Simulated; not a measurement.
## CrO₃ (charge +1): single-point calculation

System: CrO₃, charge +1, multiplicity 2.
Method: UKS B3LYP-D4/def2-TZVP.

The geometry comes from this level: r2SCAN-D4/def2-TZVP.

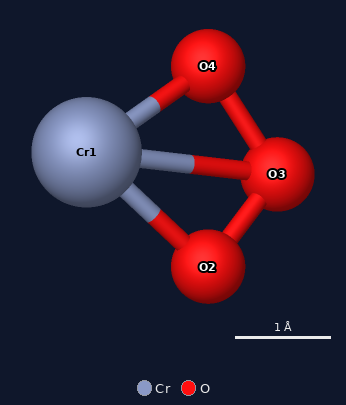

Fig. 1: The structure (ball-and-stick view, seen at a tilt; atoms are numbered from 1 in the order of the input). Sticks mark near contacts.

The input:
```yaml
crystal:
  periodic: [false, false, false]
  atoms:
    - {symbol: Cr, position_ang: [-1.113496, -0.736484, 0.013423]}
    - {symbol: O, position_ang: [0.727105, -0.807761, 0.005050]}
    - {symbol: O, position_ang: [0.845297, 0.559097, -0.010180]}
    - {symbol: O, position_ang: [-0.458917, 0.985148, -0.008293]}
basis:
  gaussian: {orbitals: def2-TZVP, initial_orbitals: start.molden}
total_charge: 1
magnetization: {spin_polarized: true, initial_magnetization: 1}
hamiltonian: {xc: {name: B3LYP}, dispersion: d4}
scf: {omitted_lower_state_checks: [starts]}
output: {orbitals: {seedname: orbitals}}
```

Run as:
```bash
dft run in.yaml --threads 4 --pin off --events-out ev --progress --plain --max-ram 3916MiB
```

Output:
```
Functional definition: B3LYP
  name "B3LYP"
  cite "Stephens, Devlin, Chabalowski & Frisch, J. Phys. Chem. 98, 11623 (1994) doi:10.1021/j100096a001"
  cite "Becke, Phys. Rev. A 38, 3098 (1988) doi:10.1103/PhysRevA.38.3098"
  cite "Lee, Yang & Parr, Phys. Rev. B 37, 785 (1988) doi:10.1103/PhysRevB.37.785"
  cite "Vosko, Wilk & Nusair, Can. J. Phys. 58, 1200 (1980) doi:10.1139/p80-159"
  parameter a0 = 0.2
  parameter ax = 0.72
  parameter ac = 0.81
  exchange = (1 - a0 - ax)*slater_x + ax*b88_x + a0*exact_x
  correlation = (1 - ac)*vwn_rpa_c + ac*lyp_c
these checks for a lower state are left out or cut short: starts
939 factors; their error is unknown
mean field evaluation 1: about -34551.5481 eV, gradient 5.0e0 eV
mean field evaluation 2: about -34551.6106 eV, gradient 9.1e-2 eV
mean field evaluation 4: about -34551.7398 eV, gradient 6.7e-2 eV
mean field evaluation 8: about -34551.7399 eV, gradient 3.6e-4 eV
mean field evaluation 16: about -34551.7399 eV, gradient 7.3e-6 eV
mean field -34551.73991722 eV, -1269.7530219473 hartree, gradient 7.3e-6 eV, S^2 2.455592; 0 other end points of the search recorded, 0 dependent functions left out
reference -34551.74011888 eV, -1269.7530293583 hartree; 24, 23 occupied and 114, 115 virtual orbitals, 939 factors
Total energy: -34551.85471906 eV, -1269.7572408373 hartree
Checks for a lower state left out: starts
```

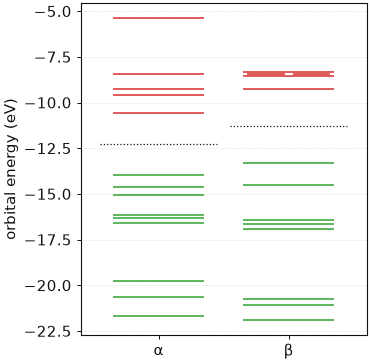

Fig. 2: Orbital energies near the frontier for α and β spins; the dotted line parts filled from empty levels, and levels within 0.02 eV of each other stand side by side. α: highest filled −13.96 eV, lowest empty −10.58 eV, 3.38 eV apart; β: highest filled −13.32 eV, lowest empty −9.26 eV, 4.06 eV apart.

Results in brief:

```json
{"quantity": "outcome", "value": "converged"}
{"quantity": "total energy", "value": "−34551.8547 eV"}
{"quantity": "mean-field energy", "value": "−34551.7401 eV"}
{"quantity": "dispersion energy", "value": "−0.1146 eV"}
{"quantity": "⟨S²⟩", "value": "2.456"}
{"quantity": "SCF solution under orbital rotations", "value": "stable"}
{"quantity": "HOMO (either spin)", "value": "−13.32 eV"}
{"quantity": "LUMO (either spin)", "value": "−10.58 eV"}
{"quantity": "hardware", "value": "4 threads of Arm Neoverse V1, 23 GiB of memory available, shared host"}
{"quantity": "wall time", "value": "7.5 s (CPU time 29 s)"}
{"quantity": "peak memory", "value": "0.53 GiB"}
```

Remarks:

⟨S²⟩ is 2.46 against 0.75 for a pure state: the solution is spin-contaminated.
